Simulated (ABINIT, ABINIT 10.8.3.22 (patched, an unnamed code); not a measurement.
**BN (P6_3mc): G0W0 on several meshes in ABINIT**

Aim: the GW shift of BN (P6_3mc) against the k mesh.

Program: ABINIT 10.8.3.22 (patched build). Level of theory: PBEsol and many-body steps on it, plane waves. Results are calculated unless marked as measured.

The database entry behind the starting cell has ideal inner coordinates that were not refined, so it need not match the best structure at ambient conditions.

**1. Set-up**

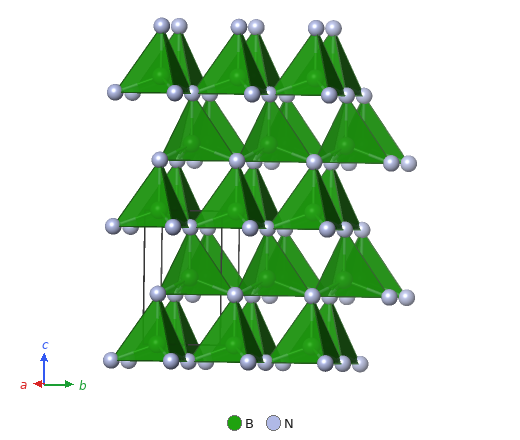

Start, viewed slightly off an axis; boron green, nitrogen light blue. 2×3×2 cells are drawn. Some periodic images of atoms are drawn too.

The cell and positions come from the Crystallography Open Database and are kept as given unless a step says otherwise. This is not the form that BN usually takes at ambient conditions.

**2. Empty states on the mesh, 3×3×2 mesh, 49 bands**

This step: ABINIT 10.8.3.22 (patched build); DFT, PBEsol, plane waves, norm-conserving pseudopotentials.

The sums over transitions need many empty states on a uniform mesh; this step solves for them.

File run.abi:

```
acell 3*1.0 Angstrom
rprim 
  2.536000000002 -0.000000000000 0.000000000000
  -1.268000000000 2.196240423999 0.000000000000
  0.000000000000 0.000000000000 4.199000000000
ntypat 2
znucl 5 7
natom 4
typat 1 1 2 2
xred 
  0.666666666667 0.333333333333 0.000000000000
  0.333333333333 0.666666666667 0.500000000000
  0.666666666667 0.333333333333 0.375000000000
  0.333333333333 0.666666666667 0.875000000000
pp_dirpath "pseudos"
pseudos "B.upf, N.upf"
ecut 36
ngkpt 3 3 2
nshiftk 1
shiftk 0 0 0
kptopt 1
chksymbreak 0
iscf -2
irdden 1
istwfk *1
nband 49
nbdbuf 4
tolwfr 1e-09
nstep 60
prtvol 0
indata_prefix "in"
outdata_prefix "out"
tmpdata_prefix "tmp"
```

Command:

```sh
$ abinit run.abi > log
```

Numbers of over 12 decimals in the logs are rounded to 6 here.

What it wrote:

```text
.Version 10.8.3.22 of ABINIT. v10.8.2 released Aug 2026.

 Symmetries : space group P6_3 m c (#186); Bravais hP (primitive hexag.)
[... echo of the input left out ...]
== DATASET  1 ==================================================================
-   mpi_nproc: 1, omp_nthreads: -1 (-1 if OMP is not activated)

--- !DatasetInfo
iteration_state: {dtset: 1, }
dimensions: {natom: 4, nkpt: 6, mband: 49, nsppol: 1, nspinor: 1, nspden: 1, mpw: 1677, }
cutoff_energies: {ecut:  36.0, pawecutdg:  -1.0, }
[...]
2.03670    2.03670    2.18134    2.33836    2.37426    2.37426    2.47227    2.48568
   2.48568    2.64172    2.87426    2.87426    2.87988    3.03429    3.03452    3.08974
   3.09382
 prteigrs : prtvol=0 or 1, do not print more k-points.

== END DATASET(S) ==============================================================
================================================================================

 -outvars: echo values of variables after computation  --------
            nband          49
             nkpt           6
          spgroup         186
 [... the other variables as echoed above ...]

 Calculation completed.
```

Elapsed: 9.1 s, on 1 MPI rank of Arm Neoverse V1, shared host; peak memory 0.06 GiB.

This step gave:

```yaml
gap: 5.041 eV
k_of_the_valence_top: 0, 0, 0
k_of_the_conduction_bottom: 0.3333, 0.3333, 0
least_direct_gap: 8.446 eV
k_points_computed: 6
lowest_point_of_the_top_converged_band_above_the_valence_top: 63.4194 eV
```

On this mesh the gap is 5.041 eV.

The density comes from a self-consistent run that is not shown.

**3. Screening, 3×3×2 mesh, 23 bands, screening to 114.3 eV**

The RPA dielectric matrix is built and inverted for each q.

This step: RPA screening on PBEsol, plane waves, norm-conserving pseudopotentials.

Edit run.abi of step 2 so:

```diff
@@ -22,10 +22,11 @@
 chksymbreak 0
-iscf -2
-irdden 1
 istwfk *1
-nband 49
-nbdbuf 4
-tolwfr 1e-09
-nstep 60
-prtvol 0
+occopt 1
+irdwfk 1
+optdriver 3
+nband 23
+ecuteps 4.2
+inclvkb 2
+awtr 1
+symchi 1
 indata_prefix "in"
```

Command:

```sh
$ abinit run.abi > log
```

What it wrote:

```text
.Version 10.8.3.22 of ABINIT. v10.8.2 released Aug 2026.

 Symmetries : space group P6_3 m c (#186); Bravais hP (primitive hexag.)
[... echo of the input left out ...]
== DATASET  1 ==================================================================
-   mpi_nproc: 1, omp_nthreads: -1 (-1 if OMP is not activated)

--- !DatasetInfo
iteration_state: {dtset: 1, }
dimensions: {natom: 4, nkpt: 6, mband: 23, nsppol: 1, nspinor: 1, nspden: 1, mpw: 1677, }
cutoff_energies: {ecut:  36.0, pawecutdg:  -1.0, }
electrons: {nelect:   1.60000000E+01, charge:   0.00000000E+00, occopt:   1.00000000E+00, tsmear:   1.00000000E-02, }

 SCREENING: Calculation of the susceptibility and dielectric matrices

 Based on a program developped by R.W. Godby, V. Olevano, G. Onida, and L. Reining.
 Incorporated in ABINIT by V. Olevano, G.-M. Rignanese, and M. Torrent.
.Using double precision arithmetic ; gwpc =  8

[... cell and pseudopotentials left out ...]
--------------------------------------------------------------------------------

 ==== K-mesh for the wavefunctions ====
 Number of points in the irreducible wedge :     6
[... list of points left out ...]
 Together with 12 symmetry operations and time-reversal symmetry
 yields    18 points in the full Brillouin Zone.

 ==== Q-mesh for the screening function ====
 Number of points in the irreducible wedge :     6
[... list of points left out ...]
 Together with 12 symmetry operations and time-reversal symmetry
 yields    18 points in the full Brillouin Zone.

 setmesh: FFT mesh size selected  =    15x   15x   30
          total number of points  =         6750

 vcoul_init : cutoff-mode = AUXILIARY_FUNCTION
 q-points for optical limit:   1
     1)      0.000010    0.000020    0.000030

- screening: taking advantage of time-reversal symmetry
- Maximum band index for partially occupied states nbvw = 8
- Remaining bands to be divided among processors   nbcw = 15
- Number of bands treated by each node ~15

 Number of electrons calculated from density =   16.0000; Expected =   16.0000
 average of density, n =  0.101379
 r_s =    1.3304
 omega_plasma =   30.7135 [eV]

 calculating chi0 at frequencies [eV] :
  1    0.000000E+00    0.000000E+00
  2    0.000000E+00    3.071353E+01

--------------------------------------------------------------------------------
  q-point number  1        q = ( 0.000000, 0.000000, 0.000000) [r.l.u.]
--------------------------------------------------------------------------------
[... chi0 elements left out ...]
 For q-point:  0.000010 0.000020 0.000030
  dielectric constant =   5.1957
  dielectric constant without local fields =   5.4719

  Average fulfillment of the sum rule on Im[epsilon] for q-point    1 :     36.85  [%]
[... wings left out ...]
  q-point number  2        q = ( 0.333333, 0.000000, 0.000000) [r.l.u.]
--------------------------------------------------------------------------------
[... chi0 elements left out ...]
  Average fulfillment of the sum rule on Im[epsilon] for q-point    2 :     49.72  [%]

 [... 4 further q-points ...]
```

It took 2.5 s on 1 MPI rank; peak memory 0.08 GiB.

This step gave:

- ε∞ with local fields, on this mesh, along the program's q direction: 5.196
- the same without local fields: 5.472
- plasma frequency: 30.71 eV
- plane waves in the screening matrix: 67

Local fields lower ε∞ by 5 %. On a Γ-centred mesh this coarse the value itself is usually too large, while a short band sum pulls it down.

**4. 3×3×2**

The self-energy is evaluated for the states that the input lists, and the levels follow from it, in one-shot runs by the linearised quasiparticle equation.

This step: G0W0 on PBEsol, plane waves, norm-conserving pseudopotentials.

Edit run.abi of step 3 so:

```diff
@@ -25,8 +25,17 @@
 irdwfk 1
-optdriver 3
+optdriver 4
 nband 23
+gwcalctyp 0
+ecutsigx 36
+symsigma 1
+nkptgw 2
+kptgw 
+  0.0000000000 0.0000000000 0.0000000000
+  0.3333333333 0.3333333333 0.0000000000
+bdgw 
+  7 10
+  7 11
 ecuteps 4.2
-inclvkb 2
-awtr 1
-symchi 1
+irdscr 1
+ppmodel 1
 indata_prefix "in"
```

Command:

```sh
$ abinit run.abi > log
```

What it wrote:

```text
.Version 10.8.3.22 of ABINIT. v10.8.2 released Aug 2026.

 Symmetries : space group P6_3 m c (#186); Bravais hP (primitive hexag.)
[... echo of the input left out ...]
== DATASET  1 ==================================================================
-   mpi_nproc: 1, omp_nthreads: -1 (-1 if OMP is not activated)

--- !DatasetInfo
iteration_state: {dtset: 1, }
dimensions: {natom: 4, nkpt: 6, mband: 23, nsppol: 1, nspinor: 1, nspden: 1, mpw: 1677, }
cutoff_energies: {ecut:  36.0, pawecutdg:  -1.0, }
electrons: {nelect:   1.60000000E+01, charge:   0.00000000E+00, occopt:   1.00000000E+00, tsmear:   1.00000000E-02, }

 SIGMA: Calculation of the GW corrections

 Based on a program developped by R.W. Godby, V. Olevano, G. Onida, and L. Reining.
 Incorporated in ABINIT by V. Olevano, G.-M. Rignanese, and M. Torrent.
.Using double precision arithmetic ; gwpc =  8

[... cell and pseudopotentials left out ...]
--------------------------------------------------------------------------------

 ==== K-mesh for the wavefunctions ====
 Number of points in the irreducible wedge :     6
[... list of points left out ...]
 Together with 12 symmetry operations and time-reversal symmetry
 yields    18 points in the full Brillouin Zone.

 ==== Q-mesh for screening function ====
 Number of points in the irreducible wedge :     6
[... list of points left out ...]
 Together with 12 symmetry operations and time-reversal symmetry
 yields    18 points in the full Brillouin Zone.

 vcoul_init : cutoff-mode = AUXILIARY_FUNCTION
 q-points for optical limit:   1
     1)      0.000010    0.000020    0.000030
 setmesh: FFT mesh size selected  =    27x   27x   48
          total number of points  =        34992

 Number of electrons calculated from density =   16.0000; Expected =   16.0000
 average of density, n =  0.101379
 r_s =    1.3304
 omega_plasma =   30.7135 [eV]

 === KS Band Gaps ===
  >>>> For spin  1
   Minimum direct gap =   8.4459 [eV], located at k-point      :   0.0000  0.0000  0.0000
   Fundamental gap    =   5.0411 [eV], Top of valence bands at :   0.0000  0.0000  0.0000
                                       Bottom of conduction at :   0.3333  0.3333  0.0000
 SIGMA fundamental parameters:
 PLASMON POLE MODEL  1
 number of plane-waves for SigmaX                 1677
 number of plane-waves for SigmaC and W             67
 number of plane-waves for wavefunctions          1677
 number of bands                                    23
 number of independent spin polarizations            1
 number of spinorial components                      1
 number of k-points in IBZ                           6
 number of q-points in IBZ                           6
 number of symmetry operations                      12
 number of k-points in BZ                           18
 number of q-points in BZ                           18
 number of frequencies for dSigma/dE                 9
 frequency step for dSigma/dE [eV]                0.25
 number of omega for Sigma on real axis              0
 max omega for Sigma on real axis  [eV]           0.00
 zcut for avoiding poles [eV]                     0.10

 EPSILON^-1 parameters (SCR file):
 dimension of the eps^-1 matrix on file             67
 dimension of the eps^-1 matrix used                67
 number of plane-waves for wavefunctions          1677
 number of bands                                    23
 number of q-points in IBZ                           6
 number of frequencies                               2
 number of real frequencies                          1
 number of imag frequencies                          1

 matrix elements of self-energy operator (all in [eV])

 Perturbative Calculation

--- !SelfEnergy_ee
iteration_state: {dtset: 1, }
kpoint     : [   0.000,    0.000,    0.000, ]
spin       : 1
KS_gap     :    8.446
QP_gap     :   10.570
Delta_QP_KS:    2.124
data: !SigmaeeData |
     Band     E0 <VxcDFT>   SigX SigC(E0)      Z dSigC/dE  Sig(E)    E-E0       E
        7   8.522 -18.525 -22.211   4.009   0.835  -0.197 -18.256   0.269   8.792
        8   8.522 -18.525 -22.211   4.009   0.835  -0.197 -18.256   0.269   8.792
        9  16.968 -13.576  -6.745  -4.027   0.854  -0.171 -11.182   2.393  19.361
       10  16.968 -13.576  -6.745  -4.027   0.854  -0.171 -11.182   2.393  19.361

--- !SelfEnergy_ee
iteration_state: {dtset: 1, }
kpoint     : [   0.333,    0.333,    0.000, ]
spin       : 1
KS_gap     :   10.530
QP_gap     :   12.775
Delta_QP_KS:    2.245
data: !SigmaeeData |
     Band     E0 <VxcDFT>   SigX SigC(E0)      Z dSigC/dE  Sig(E)    E-E0       E
        7   3.033 -16.107 -21.018   4.428   0.823  -0.215 -16.505  -0.397   2.636
        8   3.033 -16.108 -21.018   4.428   0.823  -0.215 -16.505  -0.397   2.636
        9  13.563 -12.056  -6.379  -3.544   0.866  -0.155 -10.208   1.848  15.411
       10  22.069 -15.753  -7.525  -4.823   0.826  -0.210 -12.939   2.814  24.883
       11  22.069 -15.753  -7.525  -4.823   0.826  -0.210 -12.939   2.814  24.883

== END DATASET(S) ==============================================================
================================================================================

 -outvars: echo values of variables after computation  --------
           etotal      0.0000000000E+00
            nband          23
             nkpt           6
          spgroup         186
 [... the other variables as echoed above ...]

 Calculation completed.
```

The job ended after 2.3 s (1 MPI rank; peak memory 0.09 GiB).

Numbers from this step:

| Quantity | Value |
| --- | --- |
| G0W0 gap on the points computed | 6.619 eV |
| starting gap on the mesh | 5.041 eV |
| k of the valence top | 0, 0, 0 |
| k of the conduction bottom | 0.3333, 0.3333, 0 |
| Z at the valence top | 0.835 |
| Z at the conduction bottom | 0.866 |
| least direct G0W0 gap on the computed points | 10.57 eV |

The gap on the mesh goes from 5.04 eV to 6.62 eV, a correction of +1.58 eV.

**5. Empty states on the mesh, 6×6×4 mesh, 27 bands**

This step: DFT, PBEsol, plane waves, norm-conserving pseudopotentials.

Edit run.abi of step 4 so:

```diff
@@ -17,3 +17,3 @@
 ecut 36
-ngkpt 3 3 2
+ngkpt 6 6 4
 nshiftk 1
@@ -22,20 +22,10 @@
 chksymbreak 0
+iscf -2
+irdden 1
 istwfk *1
-occopt 1
-irdwfk 1
-optdriver 4
-nband 23
-gwcalctyp 0
-ecutsigx 36
-symsigma 1
-nkptgw 2
-kptgw 
-  0.0000000000 0.0000000000 0.0000000000
-  0.3333333333 0.3333333333 0.0000000000
-bdgw 
-  7 10
-  7 11
-ecuteps 4.2
-irdscr 1
-ppmodel 1
+nband 27
+nbdbuf 4
+tolwfr 1e-09
+nstep 60
+prtvol 0
 indata_prefix "in"
```

Command:

```sh
$ abinit run.abi > log
```

What it wrote:

```text
.Version 10.8.3.22 of ABINIT. v10.8.2 released Aug 2026.

 Symmetries : space group P6_3 m c (#186); Bravais hP (primitive hexag.)
[... echo of the input left out ...]
== DATASET  1 ==================================================================
-   mpi_nproc: 1, omp_nthreads: -1 (-1 if OMP is not activated)

--- !DatasetInfo
iteration_state: {dtset: 1, }
dimensions: {natom: 4, nkpt: 21, mband: 27, nsppol: 1, nspinor: 1, nspden: 1, mpw: 1677, }
cutoff_energies: {ecut:  36.0, pawecutdg:  -1.0, }
[...]
0.62356    0.62356    0.62966    0.66947    0.71368    0.75417    0.75417    0.90747
   1.10630    1.11113    1.11113    1.20263    1.26105    1.28457    1.28457    1.35697
   1.62297    1.62297    1.69826
 prteigrs : prtvol=0 or 1, do not print more k-points.

== END DATASET(S) ==============================================================
================================================================================

 -outvars: echo values of variables after computation  --------
            nband          27
             nkpt          21
          spgroup         186
 [... the other variables as echoed above ...]

 Calculation completed.
```

Run time: 12 s. Hardware: 1 MPI rank; peak memory 0.07 GiB.

This step gave:

```
gap                                                           : 5.041 eV
k of the valence top                                          : 0, 0, 0
k of the conduction bottom                                    : 0.3333, 0.3333, 0
least direct gap                                              : 8.345 eV
k points computed                                             : 21
lowest point of the top converged band, above the valence top : 26.43 eV
```

On this mesh the gap is 5.041 eV.

(Continued in part 2 of 2.)

[Paths, hosts, dates, memory and timing lines, banners, echoed tables and standing remarks are left out of the program output.]

[Logs are printed without paths, hosts, clocks, repeated set-up lines and the standing remarks that a program may print on its own settings, such as how far it seeks lower states.]

[Runs of the session that timed out or met a known fault of the program may be left out.]

[Hosts, paths, dates, database ids (printed as entryN), source tags and the programs' standing remarks are cut or masked in the printed files.]

[G0W0 gaps are taken among the corrected bands and points alone; a level outside them can change the order at an edge.]

[Where the unnamed code stands beside ABINIT at settings called matched, ABINIT's density can come from a denser mesh and the files from another edition; pairs whose starting gaps differed by over 0.03 eV were left out, so agreement reads better than it is.]
